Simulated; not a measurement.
Single-point calculation of GaAs (part 1 of 2)

System: GaAs (48 atoms in the cell).
Method: DFT PBE, scalar-relativistic, plane waves, PAW, no spin polarisation.

The structure derives from a Materials Project entry.

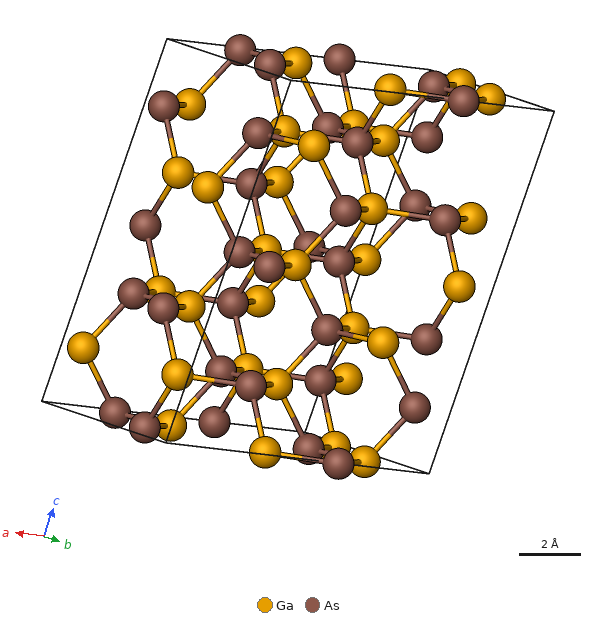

The structure (ball-and-stick view of the cell of the calculation, seen at an oblique angle). An atom can appear more than once, as a periodic image. Near neighbours in the periodic cell (some may lie outside the picture): Ga has 4 As at 2.45 to 2.46 Å; As has 4 Ga at 2.45 to 2.46 Å.

### Input file
```yaml
crystal:
  lattice:
    - [5.990386, -3.458551, 6.586109]
    - [-5.990386, 3.458551, 6.586109]
    - [-5.990386, -10.375652, -6.586108]
  atoms:
    - { symbol: Ga, position: [0.166659, 0.833325, 0.0] }
    - { symbol: Ga, position: [0.666659, 0.333325, 0.0] }
    - { symbol: Ga, position: [0.833325, 0.999991, 0.833333] }
    - { symbol: Ga, position: [0.333325, 0.499991, 0.833333] }
    - { symbol: Ga, position: [0.499993, 0.166659, 0.666667] }
    - { symbol: Ga, position: [0.999993, 0.666659, 0.666667] }
    - { symbol: Ga, position: [0.166659, 0.333325, 0.5] }
    - { symbol: Ga, position: [0.666659, 0.833325, 0.5] }
    - { symbol: Ga, position: [0.833325, 0.499991, 0.333333] }
    - { symbol: Ga, position: [0.333325, 0.999991, 0.333333] }
    - { symbol: Ga, position: [0.499993, 0.666659, 0.166667] }
    - { symbol: Ga, position: [0.999993, 0.166659, 0.166667] }
    - { symbol: Ga, position: [0.083325, 0.416659, 0.0] }
    - { symbol: Ga, position: [0.583325, 0.916659, 0.0] }
    - { symbol: Ga, position: [0.749991, 0.583325, 0.833333] }
    - { symbol: Ga, position: [0.249991, 0.083325, 0.833333] }
    - { symbol: Ga, position: [0.416659, 0.749993, 0.666667] }
    - { symbol: Ga, position: [0.916659, 0.249993, 0.666667] }
    - { symbol: Ga, position: [0.083325, 0.916659, 0.5] }
    - { symbol: Ga, position: [0.583325, 0.416659, 0.5] }
    - { symbol: Ga, position: [0.749991, 0.083325, 0.333333] }
    - { symbol: Ga, position: [0.249991, 0.583325, 0.333333] }
    - { symbol: Ga, position: [0.416659, 0.249993, 0.166667] }
    - { symbol: Ga, position: [0.916659, 0.749993, 0.166667] }
    - { symbol: As, position: [0.353675, 0.020341, 0.0] }
    - { symbol: As, position: [0.853675, 0.520341, 0.0] }
    - { symbol: As, position: [0.020341, 0.187007, 0.833333] }
    - { symbol: As, position: [0.520341, 0.687007, 0.833333] }
    - { symbol: As, position: [0.687009, 0.353675, 0.666667] }
    - { symbol: As, position: [0.187009, 0.853675, 0.666667] }
    - { symbol: As, position: [0.353675, 0.520341, 0.5] }
    - { symbol: As, position: [0.853675, 0.020341, 0.5] }
    - { symbol: As, position: [0.020341, 0.687007, 0.333333] }
    - { symbol: As, position: [0.520341, 0.187007, 0.333333] }
    - { symbol: As, position: [0.687009, 0.853675, 0.166667] }
    - { symbol: As, position: [0.187009, 0.353675, 0.166667] }
    - { symbol: As, position: [0.270341, 0.603675, 0.0] }
    - { symbol: As, position: [0.770341, 0.103675, 0.0] }
    - { symbol: As, position: [0.937007, 0.770341, 0.833333] }
    - { symbol: As, position: [0.437007, 0.270341, 0.833333] }
    - { symbol: As, position: [0.603675, 0.937009, 0.666667] }
    - { symbol: As, position: [0.103675, 0.437009, 0.666667] }
    - { symbol: As, position: [0.270341, 0.103675, 0.5] }
    - { symbol: As, position: [0.770341, 0.603675, 0.5] }
    - { symbol: As, position: [0.937007, 0.270341, 0.333333] }
    - { symbol: As, position: [0.437007, 0.770341, 0.333333] }
    - { symbol: As, position: [0.603675, 0.437009, 0.166667] }
    - { symbol: As, position: [0.103675, 0.937009, 0.166667] }
basis:
  ecutwfc: 420
  fft_grid_basis: typed
kpoints:
  mp_grid: { grid: [2, 2, 2] }
hamiltonian:
  xc: pbe
  pseudopotentials: { kind: paw }
scf:
  occupations: { method: gaussian, width: 0.05 }
output:
  forces: true
  stress: false
  eigenvalues: true
  bader: false
  write_density: true
  volumetric_format: npy
```

Run on 8 threads of Arm Neoverse V2, 24 GiB of memory available, shared host.

Command:
```bash
dft run input.yaml --threads 8 --pin off --max-ram 16384MiB --backend cpu --events-out ev --progress --plain --runs-dir out
```

### Log
```
Warning: the atoms were moved onto the symmetric positions of the space group found under crystal.symmetry.tolerance 1.0e-5 (fractional; no operation is sought that the atoms, as they stand in a round, miss by more than twice it, and no atom is moved by as much as it), and the run uses the moved positions. Before a round's move an operation carried an atom to 1.54e-5 Å from where it should land, the largest such distance. Atom 2 (counting from 0) moved farthest, by 7.70e-6 Å; the longest move in fractions of the cell, of whichever atom, is 0.10 of the tolerance, in 1 round. To run the atoms as typed, lower crystal.symmetry.tolerance until the operations that they miss are no longer found, or set crystal.symmetry.detect: false (a key that needs symmetry detection or time reversal refuses this as the deck is read). The positions used, in the order of the run's atom list: position: [0.166659, 0.833325, 0.0]; position: [0.666659, 0.333325, 0.0]; position: [0.8333256666666666, 0.9999916666666666, 0.8333333333333334]; position: [0.33332566666666663, 0.49999166666666667, 0.8333333333333334]; position: [0.4999923333333333, 0.16665833333333335, 0.6666666666666666]; position: [0.9999923333333334, 0.6666583333333334, 0.6666666666666666]; position: [0.166659, 0.333325, 0.5]; position: [0.666659, 0.833325, 0.5]; position: [0.8333256666666666, 0.49999166666666667, 0.33333333333333337]; position: [0.33332566666666663, 0.9999916666666666, 0.33333333333333337]; position: [0.4999923333333333, 0.6666583333333334, 0.16666666666666666]; position: [0.9999923333333334, 0.16665833333333335, 0.16666666666666666]; position: [0.083325, 0.416659, 0.0]; position: [0.583325, 0.916659, 0.0]; position: [0.7499916666666666, 0.5833256666666666, 0.8333333333333334]; position: [0.24999166666666667, 0.08332566666666665, 0.8333333333333334]; position: [0.41665833333333335, 0.7499923333333334, 0.6666666666666666]; position: [0.9166583333333334, 0.24999233333333332, 0.6666666666666666]; position: [0.083325, 0.916659, 0.5]; position: [0.583325, 0.416659, 0.5]; position: [0.7499916666666666, 0.08332566666666665, 0.33333333333333337]; position: [0.24999166666666667, 0.5833256666666666, 0.33333333333333337]; position: [0.41665833333333335, 0.24999233333333332, 0.16666666666666666]; position: [0.9166583333333334, 0.7499923333333334, 0.16666666666666666]; position: [0.353675, 0.020341, 0.0]; position: [0.853675, 0.520341, 0.0]; position: [0.02034166666666667, 0.18700766666666666, 0.8333333333333334]; position: [0.5203416666666667, 0.6870076666666667, 0.8333333333333334]; position: [0.6870083333333333, 0.3536743333333333, 0.6666666666666666]; position: [0.18700833333333336, 0.8536743333333333, 0.6666666666666666]; position: [0.353675, 0.520341, 0.5]; position: [0.853675, 0.020341, 0.5]; position: [0.02034166666666667, 0.6870076666666667, 0.33333333333333337]; position: [0.5203416666666667, 0.18700766666666666, 0.33333333333333337]; position: [0.6870083333333333, 0.8536743333333333, 0.16666666666666666]; position: [0.18700833333333336, 0.3536743333333333, 0.16666666666666666]; position: [0.270341, 0.603675, 0.0]; position: [0.770341, 0.103675, 0.0]; position: [0.9370076666666667, 0.7703416666666667, 0.8333333333333334]; position: [0.4370076666666667, 0.27034166666666665, 0.8333333333333334]; position: [0.6036743333333333, 0.9370083333333333, 0.6666666666666666]; position: [0.10367433333333334, 0.43700833333333333, 0.6666666666666666]; position: [0.270341, 0.103675, 0.5]; position: [0.770341, 0.603675, 0.5]; position: [0.9370076666666667, 0.27034166666666665, 0.33333333333333337]; position: [0.4370076666666667, 0.7703416666666667, 0.33333333333333337]; position: [0.6036743333333333, 0.43700833333333333, 0.16666666666666666]; position: [0.10367433333333334, 0.9370083333333333, 0.16666666666666666]; The lattice was moved too: crystal.lattice keeps the space group found at crystal.symmetry.tolerance 1.0e-5 only nearly: the operation that it misses by the most changes a squared length by the fraction 1.80e-7. The run uses the lattice that is a stretch of the typed one, with no rotation, onto the one that keeps every operation to a double's rounding (on a very oblique basis the stretch itself rounds by more); the deck's lattice vector that moved farthest moved by 6.06e-7 Å. To run the lattice as typed, set crystal.symmetry.tolerance under 6.82e-8, the least fraction by which an operation that the lattice misses changes a squared length (the same key also sets how far an atom may lie from its image, so lowering it can lose operations that the atoms keep only within it), or set crystal.symmetry.detect: false, as for the atoms. crystal.lattice made exact, in Å and degrees: [[5.9903860784040734, -3.4585508642001646, 6.586108999999997], [-5.990385803542422, 3.458551340274498, 6.586108999999992], [-5.990385960350603, -10.375652340274524, -6.586108499999995]]. Pasted over the deck's crystal.lattice, beside positions in fractional coordinates, it runs the same cell (given as lengths and angles, that cell in the form's own orientation, a rigid turn of the misfit's size from the one run here, for which a checkpoint.post_process_only pass over this run's state can be refused: where this run relaxes nothing, give such a pass this deck's own crystal.lattice, as typed; behind a relaxation, as crystal.lattice, the state's own cell, identity.cell in its checkpoint.json), and a matrix so pasted ends this notice, except on a very skew basis of the lattice, where the rounding of the pasted numbers themselves can read as a misfit: the cell is then moved again, and that move is told again. The lattice as run is in this notice's lattice.as_run_ang field (Run.prep()["deck_notices"] in Python, the deck_notice line of an events file, deck_notices of dft run --dry-run=json, or deck_notices in record.json in the deck's checkpoint.write directory).
Engine: dft, aarch64-unknown-linux-gnu
Pseudopotentials: kind: paw
Pseudopotential: Ga, paw, valence charge 13, recommended cutoff 420 eV (normal), Ga.paw
Pseudopotential: As, paw, valence charge 15, recommended cutoff 420 eV (normal), As.paw
Functional definition: PBE
  parameter kappa = 0.804
  parameter beta = 0.06672455060314922
  exchange = pbe_x(kappa = kappa, mu = beta*pi^2/3)
  correlation = pbe_c(beta = beta)
Crystal: 48 atoms, lattice volume = 1091.611 Å³
Basis set: ecut = 420 eV, 21217 PW (Γ), exchange–correlation on 128×128×192 points (8 copies of the dense FFT grid, shifted against one another)
Bands: 404, of which v1, the nominal top of the filled ones, is band 336 counted from 1 (335 counted from 0)
Symmetry: 48 space group operations
Space group: P63mc (ITA 186), of the structure as read, at distance tolerance 1.0e-4 Å
k-points: 5 of 8
Non-local potential: Ga, projectors of the file, l = 0: 2, l = 1: 2, l = 2: 3, l = 3: 1
Non-local potential: As, projectors of the file, l = 0: 2, l = 1: 2, l = 2: 3, l = 3: 1
PAW form: soft (Blöchl's): semilocal exchange-correlation on the pseudo side does not see the compensation charge
PAW one-centre angular grid: Ga, 590 points (default); XC on 64 Gauss nodes
PAW one-centre angular grid: As, 590 points (default); XC on 64 Gauss nodes
Initial density: superposition of atomic densities (neutral atoms: chi_scale 0, normalization atom), corrected by the library's trained network
Initial wavefunctions: pseudopotential atomic-orbital guess
Functional: x = pbe(κ = 0.804, μ = 0.2195149727645171), c = pbe(β = 0.06672455060314922)
SCF iter   1: F=—  HF=-207355.635222 eV  |F-HF|=—  |Δ(HF+E_count)|=         —  Δρ=1.54e-3  dr2=4.27e-2  ethr=1.77e-3  ⟨swp⟩=6.0  Hψ=7182  notcnv=0  defer=4
preconditioner: auto → Resta (q_TF=auto, 2.516 Å⁻¹)  ε∞=3.6  [insulator: Δε(μ)=0.461 eV  Ē_g=14.456 eV  σ=0.050 eV  W_gap=1.00  n_scr=300 (ndim 8)  ℏωp=23.4 eV  f_vac=0.084  D(μ)=0.00/eV (n_scr^D=0)  ε∞_Penn≈3.6]
SCF iter   2: F=—  HF=-207355.602607 eV  |F-HF|=—  |Δ(HF+E_count)|=   3.26e-2  Δρ=8.17e-4  dr2=9.92e-3  ethr=6.35e-6  ⟨swp⟩=2.0  Hψ=3399  notcnv=0  defer=80
SCF iter   3: F=—  HF=-207355.601518 eV  |F-HF|=—  |Δ(HF+E_count)|=   1.09e-3  Δρ=3.82e-4  dr2=2.36e-3  ethr=1.48e-6  ⟨swp⟩=2.0  Hψ=2803  notcnv=0  defer=54
automatic band count: iteration 3 solves 389 bands in place of 404: the levels show a gap, and the empty bands left out lie too high to hold charge; the band table lists the bands solved (type scf.n_extra_bands for more)
SCF iter   4: F=—  HF=-207355.601865 eV  |F-HF|=—  |Δ(HF+E_count)|=   3.46e-4  Δρ=1.55e-4  dr2=3.04e-4  ethr=3.52e-7  ⟨swp⟩=3.0  Hψ=3013  notcnv=0  defer=54
SCF iter   5: F=—  HF=-207355.601947 eV  |F-HF|=—  |Δ(HF+E_count)|=   8.24e-5  Δρ=4.62e-5  dr2=2.57e-5  ethr=4.52e-8  ⟨swp⟩=2.0  Hψ=2805  notcnv=0  defer=54
SCF iter   6: F=—  HF=-207355.602305 eV  |F-HF|=—  |Δ(HF+E_count)|=   3.58e-4  Δρ=1.23e-5  dr2=1.15e-6  ethr=3.82e-9  ⟨swp⟩=2.0  Hψ=2805  notcnv=0  defer=54
SCF iter   7: F=—  HF=-207355.602305 eV  |F-HF|=—  |Δ(HF+E_count)|=   6.34e-7  Δρ=3.24e-6  dr2=1.02e-7  ethr=1.71e-10  ⟨swp⟩=2.0  Hψ=3405  notcnv=0  defer=54
SCF iter   8: F=-207355.602306 eV  HF=-207355.602306 eV  |F-HF|=2.99e-8  |Δ(HF+E_count)|=   1.55e-7  Δρ=8.69e-7  dr2=9.81e-9  ethr=1.49e-11  ⟨swp⟩=8.4  Hψ=8059  notcnv=0
SCF 1 converged in 8 iterations: F = -207355.602306 eV  dr2 = 9.81e-9
  greatest PAW one-centre occupation: 0.999 electrons in one spin orbital (limit 2), on the As atom at site 47 (counted from 0), in its partial waves of l = 2
SCF converged after 8 iterations
Free energy (F): -207355.602306 eV
Harris-Foulkes:  -207355.602306 eV  (|F-HF|=2.99e-8)
Internal energy: -207355.602306 eV  (E = F + TS)
E sigma→0 (E₀):  -207355.602306 eV
Fermi energy:    8.424624 eV
--- Per-component energies (eV) ---
  E_band       = -7540.659258
  E_kinetic    = 5263.379140
  E_local      = -94380.146976  (includes V_loc(G=0)·N_el)
  E_nonlocal   = -5896.540696
  E_hartree    = 47542.559981
  E_xc         = -3560.822412
  E_vxc        = -3296.801206  (∫ρ·V_xc dr)
  E_paw        = -91786.268963  (= ΣΔE_a)
  E_vpaw       = -4315.658488  (= ΣTr[D̂ρ^β])
  E_aug_tail   = -0.002903  (compensation charges beyond the density's cutoff)
  E_ewald      = -64537.759476
  E_smearing   = -0.000000  (= −TS)
  E_closure    = 0.000000  (closes the sum)
  Σ components = -207355.602306   (vs F -207355.602306, Δ=0.00e0)
--- Forces (eV/Å), atoms counted from 1 ---
  atom   1  Ga     0.00673537    -0.00388867     0.01438409
  atom   2  Ga     0.00673537    -0.00388867     0.01438409
  atom   3  Ga     0.00673537    -0.00388867     0.01438409
  atom   4  Ga     0.00673537    -0.00388867     0.01438409
  atom   5  Ga     0.00673537    -0.00388867     0.01438409
  atom   6  Ga     0.00673537    -0.00388867     0.01438409
  atom   7  Ga     0.00673537    -0.00388867     0.01438409
  atom   8  Ga     0.00673537    -0.00388867     0.01438409
  atom   9  Ga     0.00673537    -0.00388867     0.01438409
  atom  10  Ga     0.00673537    -0.00388867     0.01438409
  atom  11  Ga     0.00673537    -0.00388867     0.01438409
  atom  12  Ga     0.00673537    -0.00388867     0.01438409
  atom  13  Ga    -0.00673537     0.00388867     0.01438409
  atom  14  Ga    -0.00673537     0.00388867     0.01438409
  atom  15  Ga    -0.00673537     0.00388867     0.01438409
  atom  16  Ga    -0.00673537     0.00388867     0.01438409
  atom  17  Ga    -0.00673537     0.00388867     0.01438409
  atom  18  Ga    -0.00673537     0.00388867     0.01438409
  atom  19  Ga    -0.00673537     0.00388867     0.01438409
  atom  20  Ga    -0.00673537     0.00388867     0.01438409
  atom  21  Ga    -0.00673537     0.00388867     0.01438409
  atom  22  Ga    -0.00673537     0.00388867     0.01438409
  atom  23  Ga    -0.00673537     0.00388867     0.01438409
  atom  24  Ga    -0.00673537     0.00388867     0.01438409
  atom  25  As     0.00563248    -0.00325191    -0.01438471
  atom  26  As     0.00563248    -0.00325191    -0.01438471
  atom  27  As     0.00563248    -0.00325191    -0.01438471
  atom  28  As     0.00563248    -0.00325191    -0.01438471
  atom  29  As     0.00563248    -0.00325191    -0.01438471
  atom  30  As     0.00563248    -0.00325191    -0.01438471
  atom  31  As     0.00563248    -0.00325191    -0.01438471
  atom  32  As     0.00563248    -0.00325191    -0.01438471
  atom  33  As     0.00563248    -0.00325191    -0.01438471
  atom  34  As     0.00563248    -0.00325191    -0.01438471
  atom  35  As     0.00563248    -0.00325191    -0.01438471
  atom  36  As     0.00563248    -0.00325191    -0.01438471
  atom  37  As    -0.00563248     0.00325191    -0.01438471
  atom  38  As    -0.00563248     0.00325191    -0.01438471
  atom  39  As    -0.00563248     0.00325191    -0.01438471
  atom  40  As    -0.00563248     0.00325191    -0.01438471
  atom  41  As    -0.00563248     0.00325191    -0.01438471
  atom  42  As    -0.00563248     0.00325191    -0.01438471
  atom  43  As    -0.00563248     0.00325191    -0.01438471
  atom  44  As    -0.00563248     0.00325191    -0.01438471
```

Time and hardware: the run behind this (48 atoms in its input) needed 26 s (wall time) on 8 threads of Arm Neoverse V2. The machine was shared, and the program was a development build.
